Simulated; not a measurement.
# Relaxation around Cs on the K site in KTaO₃

Cs on the K site in KTaO₃, a crystal with space group Pm3̄m: charge state −1, in a supercell of 80 atoms whose total spin moment was set to 1 μB. The atoms were relaxed with LDA.

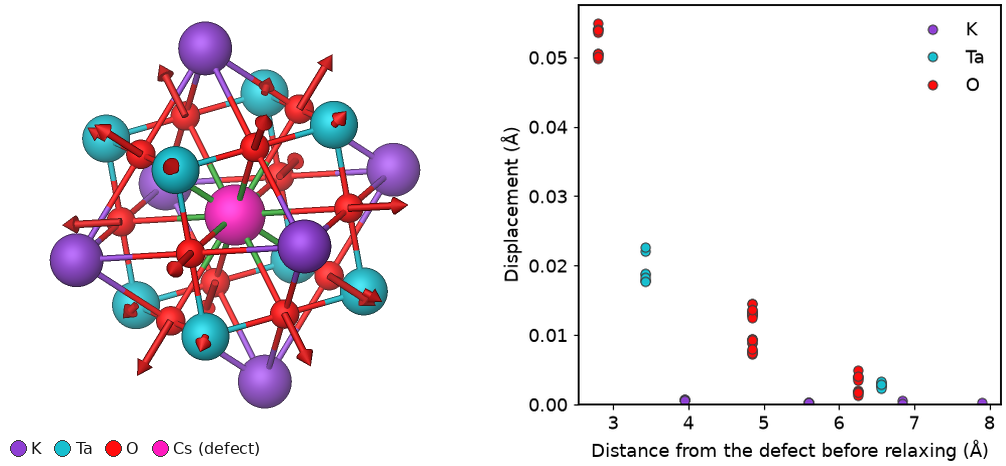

Left: the surroundings of the defect before relaxing, with arrows 27 times as long as the displacements. Right: how far each other atom moves.

The nearest neighbours of the Cs atom are twelve O. Their distance from it grows from 2.79 to 2.85 Å on average. The largest displacement of another atom is 0.05 Å; beyond 5.6 Å, half the shortest distance between a defect and its periodic image, no atom moves by more than 0.01 Å.

The run (relaxation of atoms, LDA, spin-polarised, CsK15Ta16O48, 80 atoms, charge -1, k-mesh 1×1×1, cutoff 420 eV) took 4.2 min on 4 threads of Arm Neoverse V2, shared host.
